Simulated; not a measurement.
**ZnPbO2: from a guess to a relaxed structure**

The task: take a trial cell of ZnPbO2 to zero force and stress.

Program: an electronic-structure code. Level of theory: DFT PBE, scalar-relativistic, plane waves, PAW. These are calculated values, not measurements.

## Step 1: Starting point

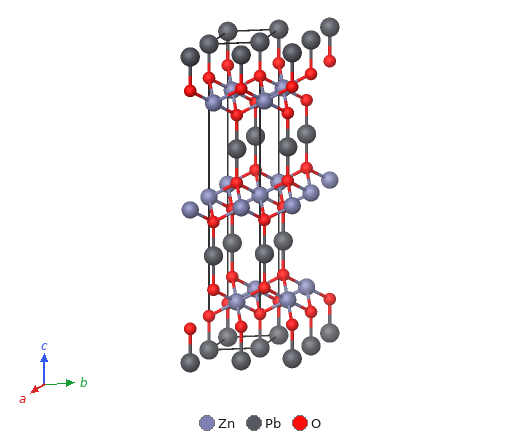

The starting structure, seen slightly off an axis (zinc blue, lead dark grey, oxygen red). 2×2×1 cells are drawn. Atoms on the faces are drawn again on the opposite ones. The cell drawn here is the conventional one.

Coordinates:

```
Zn Pb O
1.0
     1.60620    0.92734    6.58594
    -1.60620    0.92734    6.58594
     0.00000   -1.85468    6.58594
Zn Pb O
1 1 2
Cartesian
  0.0000 0.0000 9.8789
  0.0000 0.0000 0.0000
  0.0000 0.0000 2.1930
  0.0000 0.0000 17.5649
```

A structure generator made this guess: Zn between sheets of the AgF2 type, stage 1 (R-3m, No. 166). Its size is a rough estimate.

## Step 2: Probe: one point on a coarse mesh

Contents of input.yaml:

```yaml
crystal:
  lattice:
    - [1.60619786, 0.92733877, 6.58594182]
    - [-1.60619786, 0.92733877, 6.58594182]
    - [0.0, -1.85467753, 6.58594182]
  atoms:
    - { symbol: Zn, position: [0.5, 0.5, 0.5] }
    - { symbol: Pb, position: [0.0, 0.0, 0.0] }
    - { symbol: O, position: [0.11099252, 0.11099252, 0.11099252] }
    - { symbol: O, position: [0.88900748, 0.88900748, 0.88900748] }
basis:
  ecutwfc: 420
kpoints:
  mp_grid: { grid: [6, 6, 6] }
hamiltonian:
  xc: pbe
scf:
  occupations: { method: gaussian, width: 0.1 }
  lower_state_search: "off"
output:
  forces: true
  stress: true
  eigenvalues: true
```

The run is started by

```sh
$ dft run input.yaml --threads 1 --pin off --max-ram 2560MiB --backend cpu --events-out ev --progress --plain --runs-dir out
```

The program printed, shortened:

```text
[...]
SCF converged after 7 iterations
Free energy (F): -16358.259776 eV
[...]
E sigma→0 (E₀):  -16358.256767 eV
Entropy (-TS):   -0.006018 eV (-1.505 meV/atom)
Fermi energy:    8.782886 eV
[...]
--- Forces (eV/Å), atoms counted from 1 ---
  atom   1  Zn    -0.00000000     0.00000000    -0.00000000
  atom   2  Pb    -0.00000000     0.00000000     0.00000000
  atom   3  O      0.00000000     0.00000000     0.52807587
  atom   4  O      0.00000000    -0.00000000    -0.52807587
[...]
--- Stress (GPa, compression-positive) ---
        1.556645       0.000000       0.000000
        0.000000       1.556645      -0.000000
        0.000000      -0.000000      -2.947565
  P = ⅓ Tr σ = 0.0552 GPa (0.552 kbar)
--- Band table (eV; the first three rows and the last of 32) ---
  k-point 0: bands = ["-9.4235", "-7.9366", "-7.9235", "-7.9235", "-7.4333", "-7.4333", "-7.3596", "-1.5157", "3.7013", "3.7013", "3.9995", "4.4290", "4.4290", "5.5941", "6.5176", "7.7486", "7.7486", "8.6335", "8.6335", "12.4930", "13.5861", "17.5545", "19.2224"]
[...]
```

Wall time 2.2 s (1 thread of Arm Neoverse V2, shared host); peak memory 0.34 GiB.

Read-out: pressure 0.1 GPa, largest force 0.53 eV/Å, gap on this mesh none (metal). A guess like this is first relaxed loosely on the coarse mesh.

## Step 3: Coarse relaxation

input.yaml: that of step 2 with these lines changed.

```diff
@@ -23 +23,6 @@
   eigenvalues: true
+relax:
+  adjacent_minimum: "off"
+  f_tol: 0.04
+  max_steps: 70
+  cell: { stress_tol: 0.4 }
```

The run is started by

```sh
$ dft run input.yaml --threads 1 --pin off --max-ram 2560MiB --backend cpu --events-out ev --progress --plain --runs-dir out
```

The program printed:

```text
Warning: RAYON_NUM_THREADS=1 ignored (pool sized by the plan → 1); use --threads N
basis.fft_grid_basis auto: the FFT boxes are laid along the combinations [[1, 0, -1], [0, 1, -1], [0, 0, 1]] of the cell's own vectors, 3.212, 3.212 and 6.842 Å long. The dense box has 24×24×48 points. Along the cell's own vectors, as sized, it would have 48×48×48, 4.00 times as many. Of the 12 symmetry operations that the crystal satisfies within crystal.symmetry.tolerance (time reversal apart; of a slab, those that keep its plane) the dense box along the cell's own vectors carries 12, and the one as laid loses 8 of those. basis.fft_grid_basis: typed keeps the cell's own vectors: state it where this run's energies or levels are differenced outside the engine with another run's, or held beside a run that keeps those vectors.
Engine: dft, aarch64-unknown-linux-gnu
Pseudopotentials: kind: paw
Pseudopotential: Zn, paw, valence charge 12, recommended cutoff 420 eV (normal), Zn.paw
Pseudopotential: Pb, paw, valence charge 14, recommended cutoff 420 eV (normal), Pb.paw
Pseudopotential: O, paw, valence charge 6, recommended cutoff 420 eV (normal), O.paw
Functional definition: PBE
  parameter kappa = 0.804
  parameter beta = 0.06672455060314922
  exchange = pbe_x(kappa = kappa, mu = beta*pi^2/3)
  correlation = pbe_c(beta = beta)
Crystal: 4 atoms, lattice volume = 58.858 Å³
Basis set: ecut = 420 eV, 1175 PW (Γ), FFT grids on a1−a3, a2−a3, a3, exchange–correlation on 48×48×96 points (8 copies of the dense FFT grid, shifted against one another)
Bands: 23, of which v1, the nominal top of the filled ones, is band 19 counted from 1 (18 counted from 0)
Symmetry: 12 space group operations
Space group: R-3m (ITA 166), of the structure as read, at distance tolerance 3.9e-5 Å
k-points: 32 of 216
Non-local potential: Zn, projectors of the file, l = 0: 2, l = 1: 2, l = 2: 3, l = 3: 1
Non-local potential: Pb, projectors of the file, l = 0: 2, l = 1: 2, l = 2: 2, l = 3: 2
Non-local potential: O, projectors of the file, l = 0: 2, l = 1: 2, l = 2: 1
PAW form: soft (Blöchl's): semilocal exchange-correlation on the pseudo side does not see the compensation charge
PAW one-centre angular grid: Zn, 590 points (default); XC on 64 Gauss nodes
PAW one-centre angular grid: Pb, 590 points (default); XC on 64 Gauss nodes
PAW one-centre angular grid: O, 110 points (default); XC on 64 Gauss nodes
Initial density: superposition of atomic densities (neutral atoms: chi_scale 0, normalization atom), corrected by the library's trained network
Initial wavefunctions: pseudopotential atomic-orbital guess
Functional: x = pbe(κ = 0.804, μ = 0.2195149727645171), c = pbe(β = 0.06672455060314922)
SCF iter   1: F=—  HF=-16358.268346 eV  |F-HF|=—  |Δ(HF+E_count)|=         —  Δρ=7.01e-3  dr2=6.39e-2  ethr=1.77e-3  ⟨swp⟩=6.1  Hψ=3369  notcnv=0
preconditioner: auto → none  [insulator: Δε(μ)=0.105 eV  Ē_g=13.562 eV  σ=0.100 eV  W_gap=0.50  n_scr=16 (ndim 8)  ℏωp=29.8 eV  f_vac=0.007  D(μ)=0.84/eV (n_scr^D=2)  ε∞_Penn≈5.8]
SCF iter   2: F=—  HF=-16358.260762 eV  |F-HF|=—  |Δ(HF+E_count)|=   7.58e-3  Δρ=3.21e-3  dr2=5.83e-3  ethr=1.68e-4  ⟨swp⟩=1.5  Hψ=1032  notcnv=0
SCF iter   3: F=—  HF=-16358.259771 eV  |F-HF|=—  |Δ(HF+E_count)|=   9.92e-4  Δρ=1.54e-3  dr2=6.87e-4  ethr=1.54e-5  ⟨swp⟩=2.0  Hψ=997  notcnv=0
SCF iter   4: F=—  HF=-16358.259779 eV  |F-HF|=—  |Δ(HF+E_count)|=   8.44e-6  Δρ=3.43e-4  dr2=4.48e-5  ethr=1.81e-6  ⟨swp⟩=2.6  Hψ=1272  notcnv=0
SCF iter   5: F=—  HF=-16358.259775 eV  |F-HF|=—  |Δ(HF+E_count)|=   3.53e-6  Δρ=6.34e-5  dr2=2.53e-6  ethr=1.18e-7  ⟨swp⟩=2.0  Hψ=1091  notcnv=0
SCF iter   6: F=—  HF=-16358.259776 eV  |F-HF|=—  |Δ(HF+E_count)|=   2.97e-7  Δρ=1.98e-5  dr2=1.38e-7  ethr=6.66e-9  ⟨swp⟩=2.0  Hψ=1103  notcnv=0
SCF iter   7: F=-16358.259776 eV  HF=-16358.259776 eV  |F-HF|=7.31e-10  |Δ(HF+E_count)|=   4.84e-8  Δρ=3.17e-6  dr2=3.46e-9  ethr=2.63e-10  ⟨swp⟩=6.1  Hψ=3191  notcnv=0
SCF 1 converged in 7 iterations: F = -16358.259776 eV  dr2 = 3.46e-9
relax step   1: F+E_penalty+E_count = -16358.25977582 eV  Δ(F+E_penalty+E_count) = +0.000e0 eV  max|allowed force component| = 5.281e-1 eV/Å  Δτ_max = 0.0000 Å  P = +0.055 GPa  Ω = 58.858 Å³  (7 SCF iters, dr2 threshold 1.00e-7 eV, accepted)
Crystal: 4 atoms, lattice volume = 60.510 Å³
Basis set: ecut = 420 eV, 1221 PW (Γ), FFT grids on a1−a3, a2−a3, a3, exchange–correlation on 48×48×96 points (8 copies of the dense FFT grid, shifted against one another)
Initial density: handed on by an earlier stage of this run
Initial wavefunctions: those handed on with the density
iter 1 solved again at ethr=3.98e-5 eV; its pass at ethr=3.10e-3 eV (dr2=1.51e-2 eV) is discarded
SCF iter   1: F=—  HF=-16358.288239 eV  |F-HF|=—  |Δ(HF+E_count)|=         —  Δρ=9.36e-3  dr2=1.51e-2  ethr=3.98e-5  ⟨swp⟩=1.9  Hψ=4865  notcnv=0
preconditioner: auto → Kerker (q_TF=auto, 2.525 Å⁻¹)  [metal: Δε(μ)=0.099 eV  Ē_g=13.288 eV  σ=0.100 eV  W_gap=0.44  n_scr=16 (ndim 8)  ℏωp=29.4 eV  f_vac=0.009  D(μ)=1.04/eV (n_scr^D=2)]
SCF iter   2: F=—  HF=-16358.289154 eV  |F-HF|=—  |Δ(HF+E_count)|=   9.14e-4  Δρ=5.04e-3  dr2=5.80e-3  ethr=3.98e-5  ⟨swp⟩=1.0  Hψ=737  notcnv=0
SCF iter   3: F=—  HF=-16358.289873 eV  |F-HF|=—  |Δ(HF+E_count)|=   7.19e-4  Δρ=1.06e-3  dr2=9.54e-4  ethr=1.53e-5  ⟨swp⟩=2.3  Hψ=1191  notcnv=0
SCF iter   4: F=—  HF=-16358.289591 eV  |F-HF|=—  |Δ(HF+E_count)|=   2.83e-4  Δρ=6.07e-4  dr2=2.13e-4  ethr=2.51e-6  ⟨swp⟩=2.0  Hψ=1084  notcnv=0
SCF iter   5: F=—  HF=-16358.289585 eV  |F-HF|=—  |Δ(HF+E_count)|=   6.07e-6  Δρ=1.12e-4  dr2=8.58e-6  ethr=5.60e-7  ⟨swp⟩=2.3  Hψ=1162  notcnv=0
SCF iter   6: F=—  HF=-16358.289586 eV  |F-HF|=—  |Δ(HF+E_count)|=   1.42e-6  Δρ=4.11e-5  dr2=1.69e-6  ethr=2.26e-8  ⟨swp⟩=2.0  Hψ=1232  notcnv=0
SCF iter   7: F=-16358.289587 eV  HF=-16358.289587 eV  |F-HF|=1.15e-8  |Δ(HF+E_count)|=   4.56e-7  Δρ=1.44e-5  dr2=1.59e-7  ethr=1.05e-9  ⟨swp⟩=7.1  Hψ=3926  notcnv=0
SCF 2 converged in 7 iterations: F = -16358.289587 eV  dr2 = 1.59e-7
relax step   2: F+E_penalty+E_count = -16358.28958657 eV  Δ(F+E_penalty+E_count) = -2.981e-2 eV  max|allowed force component| = 2.624e-2 eV/Å  Δτ_max = 0.0687 Å  P = -1.248 GPa  Ω = 60.510 Å³  energy of the carried Pulay correction = -4.825e-3 eV  (7 SCF iters, dr2 threshold 4.00e-7 eV, accepted)
Crystal: 4 atoms, lattice volume = 59.760 Å³
Basis set: ecut = 420 eV, 1197 PW (Γ), FFT grids on a1−a3, a2−a3, a3, exchange–correlation on 48×48×96 points (8 copies of the dense FFT grid, shifted against one another)
iter 1 solved again at ethr=2.30e-6 eV; its pass at ethr=3.10e-3 eV (dr2=8.73e-4 eV) is discarded
SCF iter   1: F=—  HF=-16358.304217 eV  |F-HF|=—  |Δ(HF+E_count)|=         —  Δρ=2.26e-3  dr2=8.08e-4  ethr=2.30e-6  ⟨swp⟩=2.0  Hψ=4712  notcnv=0
preconditioner: auto → Kerker (q_TF=auto, 2.530 Å⁻¹)  [metal: Δε(μ)=0.082 eV  Ē_g=13.387 eV  σ=0.100 eV  W_gap=0.38  n_scr=16 (ndim 8)  ℏωp=29.6 eV  f_vac=0.007  D(μ)=1.08/eV (n_scr^D=2)]
SCF iter   2: F=—  HF=-16358.304242 eV  |F-HF|=—  |Δ(HF+E_count)|=   2.54e-5  Δρ=1.20e-3  dr2=2.92e-4  ethr=2.13e-6  ⟨swp⟩=1.0  Hψ=736  notcnv=0
SCF iter   3: F=—  HF=-16358.304299 eV  |F-HF|=—  |Δ(HF+E_count)|=   5.71e-5  Δρ=2.02e-4  dr2=3.86e-5  ethr=7.68e-7  ⟨swp⟩=2.0  Hψ=1191  notcnv=0
SCF iter   4: F=—  HF=-16358.304299 eV  |F-HF|=—  |Δ(HF+E_count)|=   6.73e-7  Δρ=1.37e-4  dr2=9.32e-6  ethr=1.02e-7  ⟨swp⟩=2.0  Hψ=1085  notcnv=0
SCF iter   5: F=—  HF=-16358.304300 eV  |F-HF|=—  |Δ(HF+E_count)|=   1.12e-6  Δρ=2.69e-5  dr2=7.88e-7  ethr=2.45e-8  ⟨swp⟩=2.0  Hψ=1045  notcnv=0
SCF iter   6: F=-16358.304300 eV  HF=-16358.304300 eV  |F-HF|=6.73e-8  |Δ(HF+E_count)|=   9.54e-8  Δρ=1.11e-5  dr2=1.26e-7  ethr=1.05e-9  ⟨swp⟩=6.5  Hψ=3655  notcnv=0
SCF 3 converged in 6 iterations: F = -16358.304300 eV  dr2 = 1.26e-7
relax step   3: F+E_penalty+E_count = -16358.30429970 eV  Δ(F+E_penalty+E_count) = -1.471e-2 eV  max|allowed force component| = 7.375e-2 eV/Å  Δτ_max = 0.0147 Å  P = -0.514 GPa  Ω = 59.760 Å³  energy of the carried Pulay correction = -2.650e-3 eV  (6 SCF iters, dr2 threshold 4.00e-7 eV, accepted)
Crystal: 4 atoms, lattice volume = 59.456 Å³
iter 1 solved again at ethr=5.86e-7 eV; its pass at ethr=3.10e-3 eV (dr2=2.23e-4 eV) is discarded
SCF iter   1: F=—  HF=-16358.306242 eV  |F-HF|=—  |Δ(HF+E_count)|=         —  Δρ=5.87e-4  dr2=1.93e-4  ethr=5.86e-7  ⟨swp⟩=3.4  Hψ=4342  notcnv=0
preconditioner: auto → Kerker (q_TF=auto, 2.532 Å⁻¹)  [metal: Δε(μ)=0.026 eV  Ē_g=13.431 eV  σ=0.100 eV  W_gap=0.14  n_scr=16 (ndim 8)  ℏωp=29.7 eV  f_vac=0.007  D(μ)=1.24/eV (n_scr^D=2)]
SCF iter   2: F=—  HF=-16358.306234 eV  |F-HF|=—  |Δ(HF+E_count)|=   8.53e-6  Δρ=3.10e-4  dr2=6.48e-5  ethr=5.09e-7  ⟨swp⟩=1.0  Hψ=736  notcnv=0
SCF iter   3: F=—  HF=-16358.306229 eV  |F-HF|=—  |Δ(HF+E_count)|=   5.17e-6  Δρ=5.94e-5  dr2=5.12e-6  ethr=1.71e-7  ⟨swp⟩=1.0  Hψ=736  notcnv=0
SCF iter   4: F=—  HF=-16358.306228 eV  |F-HF|=—  |Δ(HF+E_count)|=   3.56e-7  Δρ=2.40e-5  dr2=4.08e-7  ethr=1.35e-8  ⟨swp⟩=2.3  Hψ=1214  notcnv=0
iter 5 did not close the SCF: its close was put off for the readings that it lacked (scf_convergence_deferred on its scf_iter line)
SCF iter   5: F=-16358.306228 eV  HF=-16358.306228 eV  |F-HF|=8.16e-8  |Δ(HF+E_count)|=   1.03e-7  Δρ=1.16e-5  dr2=6.02e-8  ethr=1.07e-9  ⟨swp⟩=2.0  Hψ=1119  notcnv=0
SCF iter   6: F=-16358.306228 eV  HF=-16358.306228 eV  |F-HF|=9.12e-9  |Δ(HF+E_count)|=   9.76e-9  Δρ=4.86e-6  dr2=1.02e-8  ethr=1.58e-10  ⟨swp⟩=3.9  Hψ=3401  notcnv=0
SCF 4 converged in 6 iterations: F = -16358.306228 eV  dr2 = 1.02e-8
relax step   4: F+E_penalty+E_count = -16358.30622839 eV  Δ(F+E_penalty+E_count) = -1.929e-3 eV  max|allowed force component| = 1.088e-3 eV/Å  Δτ_max = 0.0039 Å  P = -0.057 GPa  Ω = 59.456 Å³  energy of the carried Pulay correction = -1.763e-3 eV  (6 SCF iters, dr2 threshold 4.00e-7 eV, accepted)
Basis set: ecut = 420 eV, 1197 PW (Γ), FFT grids on a1−a3, a2−a3, a3, exchange–correlation on 48×48×90 points (8 copies of the dense FFT grid, shifted against one another)
Initial wavefunctions: pseudopotential atomic-orbital guess (no wavefunctions were taken with the density)
iter 1 solved again at ethr=9.94e-8 eV; its pass at ethr=3.10e-3 eV (dr2=3.78e-5 eV) is discarded
SCF iter   1: F=—  HF=-16358.309378 eV  |F-HF|=—  |Δ(HF+E_count)|=         —  Δρ=2.63e-4  dr2=3.50e-6  ethr=9.94e-8  ⟨swp⟩=3.9  Hψ=5583  notcnv=0
preconditioner: auto → Kerker (q_TF=auto, 2.532 Å⁻¹)  [metal: Δε(μ)=0.031 eV  Ē_g=13.431 eV  σ=0.100 eV  W_gap=0.17  n_scr=16 (ndim 8)  ℏωp=29.7 eV  f_vac=0.008  D(μ)=1.21/eV (n_scr^D=2)]
SCF iter   2: F=—  HF=-16358.309592 eV  |F-HF|=—  |Δ(HF+E_count)|=   2.14e-4  Δρ=1.34e-4  dr2=8.75e-7  ethr=9.22e-9  ⟨swp⟩=2.0  Hψ=1329  notcnv=0
SCF iter   3: F=—  HF=-16358.309653 eV  |F-HF|=—  |Δ(HF+E_count)|=   6.09e-5  Δρ=1.65e-5  dr2=6.26e-8  ethr=2.30e-9  ⟨swp⟩=2.0  Hψ=1344  notcnv=0
SCF iter   4: F=—  HF=-16358.309653 eV  |F-HF|=—  |Δ(HF+E_count)|=   5.55e-7  Δρ=6.25e-6  dr2=1.68e-8  ethr=1.65e-10  ⟨swp⟩=2.0  Hψ=1090  notcnv=0
SCF iter   5: F=—  HF=-16358.309653 eV  |F-HF|=—  |Δ(HF+E_count)|=   1.39e-9  Δρ=2.02e-6  dr2=4.04e-9  ethr=4.43e-11  ⟨swp⟩=2.0  Hψ=1056  notcnv=0
SCF iter   6: F=-16358.309653 eV  HF=-16358.309653 eV  |F-HF|=2.64e-10  |Δ(HF+E_count)|=  1.33e-10  Δρ=4.87e-7  dr2=5.30e-10  ethr=6.74e-12  ⟨swp⟩=6.1  Hψ=3187  notcnv=0
SCF 5 converged in 6 iterations: F = -16358.309653 eV  dr2 = 5.30e-10
relax step   5: F+E_penalty+E_count = -16358.30965316 eV  Δ(F+E_penalty+E_count) = -3.425e-3 eV  max|allowed force component| = 1.952e-3 eV/Å  Δτ_max = 0.0000 Å  P = +0.030 GPa  Ω = 59.456 Å³  stress off target by 1.77e-1 GPa  SCF on the basis re-selected at this cell (its energy is not comparable with the rows above)  (6 SCF iters)
basis re-selected at this cell: Δ(F+E_penalty+E_count) = -3.425e-3 eV, ΔP = +0.087 GPa vs the last step (what re-selecting the basis moved, of the pressure what is left beyond the Pulay correction that the steps carried, after the strain that the cell walked since its last selection, with what the two solves' SCF thresholds leave and, on support functions, any second-order correction that the steps lacked; it is no measure of the basis error at this ecutwfc). The dense FFT grid was sized anew with the basis: this SCF ran on 24×24×45 points, the steps before it on 24×24×48, so part of this shift can come from that change (see relax.cell in the input reference). This SCF's stress stands 1.77e-1 GPa from its target on what of the cell is left free (relax.cell.stress_tol is 4.00e-1 GPa) and its largest allowed force component is 1.95e-3 eV/Å (relax.f_tol is 4.00e-2 eV/Å): within both
SCF converged after 6 iterations
Free energy (F): -16358.309653 eV
Harris-Foulkes:  -16358.309653 eV  (|F-HF|=2.64e-10)
Internal energy: -16358.303613 eV  (E = F + TS)
E sigma→0 (E₀):  -16358.306633 eV
Entropy (-TS):   -0.006041 eV (-1.510 meV/atom)
Fermi energy:    8.681060 eV
--- Per-component energies (eV) ---
  E_band       = 11.591382
  E_kinetic    = 766.888259
  E_local      = -3403.670934  (includes V_loc(G=0)·N_el)
  E_nonlocal   = 1067.381691
  E_hartree    = 1382.914916
  E_xc         = -501.842355
  E_vxc        = -368.340089  (∫ρ·V_xc dr)
  E_paw        = -12557.551926  (= ΣΔE_a)
  E_vpaw       = -816.501718  (= ΣTr[D̂ρ^β])
  E_aug_tail   = 0.004378  (compensation charges beyond the density's cutoff)
  E_ewald      = -3112.427641
  E_smearing   = -0.006041  (= −TS)
  E_closure    = -0.000000  (closes the sum)
  Σ components = -16358.309653   (vs F -16358.309653, Δ=0.00e0)
--- Forces (eV/Å), atoms counted from 1 ---
  atom   1  Zn    -0.00000000     0.00000000     0.00000000
  atom   2  Pb    -0.00000000     0.00000000    -0.00000000
  atom   3  O     -0.00000000     0.00000000     0.00195183
  atom   4  O      0.00000000    -0.00000000    -0.00195183
  max |Σ_I F_I| component: 2.31e-18 eV/Å
--- Stress (GPa, compression-positive) ---
        0.133153      -0.000000      -0.000000
       -0.000000       0.133153      -0.000000
       -0.000000      -0.000000      -0.176562
  P = ⅓ Tr σ = 0.0299 GPa (0.299 kbar)
--- Band table (eV; the first three rows and the last of 32) ---
  k-point 0: bands = ["-9.5448", "-7.9718", "-7.9648", "-7.9648", "-7.5169", "-7.5169", "-7.4322", "-1.4568", "3.5115", "3.5115", "3.9448", "4.3368", "4.3368", "5.6009", "6.5393", "7.5291", "7.5291", "8.4816", "8.4816", "12.4024", "13.4849", "17.3770", "18.6354"]
  k-point 1: bands = ["-9.4266", "-7.9980", "-7.9806", "-7.8571", "-7.5722", "-7.5309", "-7.2495", "-0.9641", "3.4262", "3.5965", "4.0084", "4.2420", "4.3047", "5.6439", "6.1620", "7.3199", "7.3798", "8.0739", "8.4196", "12.9119", "14.1909", "14.7029", "17.1389"]
  k-point 2: bands = ["-9.1763", "-8.0780", "-7.9894", "-7.6923", "-7.6342", "-7.5587", "-6.8637", "0.4829", "3.2969", "3.7117", "3.8408", "4.2509", "4.3594", "5.0029", "6.2291", "6.6876", "6.8031", "7.8835", "8.3473", "9.7754", "14.1750", "15.2693", "15.7655"]
  k-point 31: bands = ["-9.0226", "-8.9388", "-7.9647", "-7.9647", "-7.5167", "-7.5167", "-7.0321", "-1.0202", "2.9055", "3.4976", "3.4976", "4.3365", "4.3365", "5.2000", "7.6564", "7.6564", "8.3658", "8.3658", "8.5574", "10.3859", "15.3593", "16.0452", "18.6429"]
--- Relaxed structure (4 steps of the walk, 4 accepted, 1 SCFs on fresh bases) ---
  F+E_penalty+E_count = -16358.30965316 eV   max|allowed force component| = 1.952e-3 eV/Å   (the final SCF, on the basis selected at the relaxed cell)
  cell:  # Å, volume = 59.4564 Å³
    - [1.6299248882175421, 0.9410375746062147, 6.460594686877102]
    - [-1.6299248882175421, 0.9410375746062147, 6.460594686877102]
    - [3.0609208463808702e-33, -1.8820751443075923, 6.460594687591532]
  atoms:
    - { symbol: Zn, position: [0.4999999999999999, 0.4999999999999999, 0.5] }
    - { symbol: Pb, position: [1.7559862308690527e-19, 1.7559862308690532e-19, 1.755986239958432e-19] }
    - { symbol: O, position: [0.11392247535216844, 0.11392247535216844, 0.11392247535216846] }
    - { symbol: O, position: [0.8860775246478316, 0.8860775246478316, 0.8860775246478316] }
```

It took 13 s on 1 thread of Arm Neoverse V2, shared host; peak memory 0.37 GiB.

Relaxation path:

```
step  energy from step 1 (eV/cell)  largest force component (eV/Å)  pressure (GPa)  volume (Å³)
   1                        0.0000                          0.5281            0.06        58.86
   2                       -0.0298                          0.0262           -1.25        60.51
   3                       -0.0445                          0.0738           -0.51        59.76
   4                       -0.0465                          0.0011           -0.06        59.46
   5                       -0.0499                          0.0020            0.03        59.46
```

Step 1 is the start. Step 5 repeats the geometry before it on a plane-wave basis chosen anew for that cell, so its energy need not be comparable with the rows above.

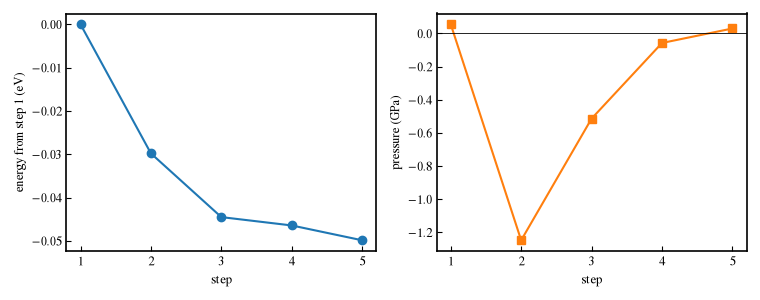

Energy and pressure along the relaxation.

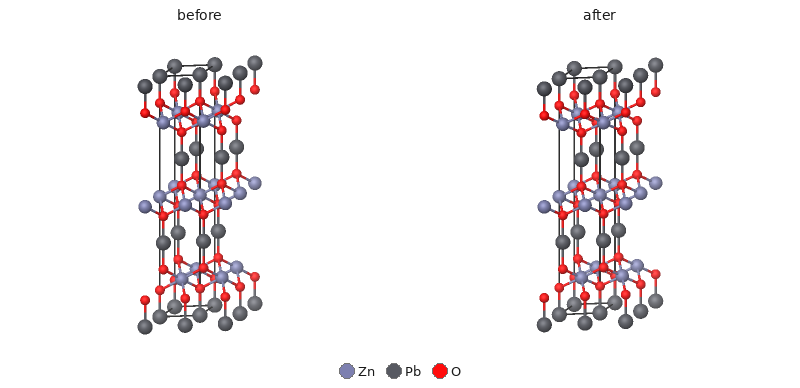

Before and after, at one scale.

Lengths and angles in the start's conventional setting:

|  | before | after | change |
| --- | --- | --- | --- |
| a (Å) | 3.212 | 3.260 | +1.5 % |
| b (Å) | 3.212 | 3.260 | +1.5 % |
| c (Å) | 19.758 | 19.382 | -1.9 % |
| volume (Å³/atom) | 14.71 | 14.86 | +1.0 % |
| shortest distance (Å) | 2.156 | 2.142 | -0.7 % |
| space group (0.01 Å) | R-3m | R-3m | same |

The run keeps the 12 symmetry operations of the start, so it could not have lowered the symmetry.

[end of part 1 of 2]
